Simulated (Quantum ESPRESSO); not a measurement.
# Which phonons couple to the electrons of Rh

Rh (space group Fm3̄m, No. 225), with a = 3.755 Å. Computed with LDA in Quantum ESPRESSO: phonons by linear response on 4 × 4 × 4 wavevectors and couplings interpolated to a 40 × 40 × 40 mesh.

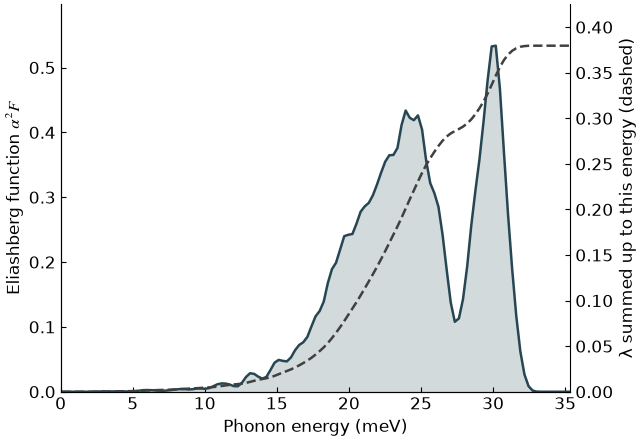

α²F counts the phonons at each energy, weighted by how strongly they scatter electrons at the Fermi level; λ is twice the integral of α²F(ω)/ω. The dashed line ends at λ = 0.38. Half of it comes from phonons under 23.6 meV, although α²F peaks at 30.2 meV: each phonon counts with one over its energy. The logarithmic mean of the phonon energies, weighted by the coupling, is 23.0 meV. With μ* = 0.1 for the Coulomb repulsion the Allen–Dynes formula turns these numbers into a superconducting transition near 0.8 K, an estimate that depends strongly on λ and μ*.

Measured cost of this study's runs, whether or not they are used above (LDA, Rh, 1 atom, cutoff 1197.3 eV), all on 4 MPI ranks of Arm Neoverse V2, shared host:

| program | run | k-mesh | q-mesh | fine q-mesh | dense mesh | wall time |
| --- | --- | --- | --- | --- | --- | --- |
| Quantum ESPRESSO's pw.x | SCF | 12×12×12 | – | – | – | 4 s |
| Quantum ESPRESSO's ph.x | phonons by linear response | 12×12×12 | 4×4×4 | – | – | 18 min |
| Quantum ESPRESSO's epw.x | Eliashberg function and coupling | 8×8×8 | 4×4×4 | 20×20×20 | 40×40×40 | 30 min |

Each time is that of one step. Some steps read the files of earlier runs, which need not all be listed here.

[This study's Quantum ESPRESSO runs used version 7.5.]
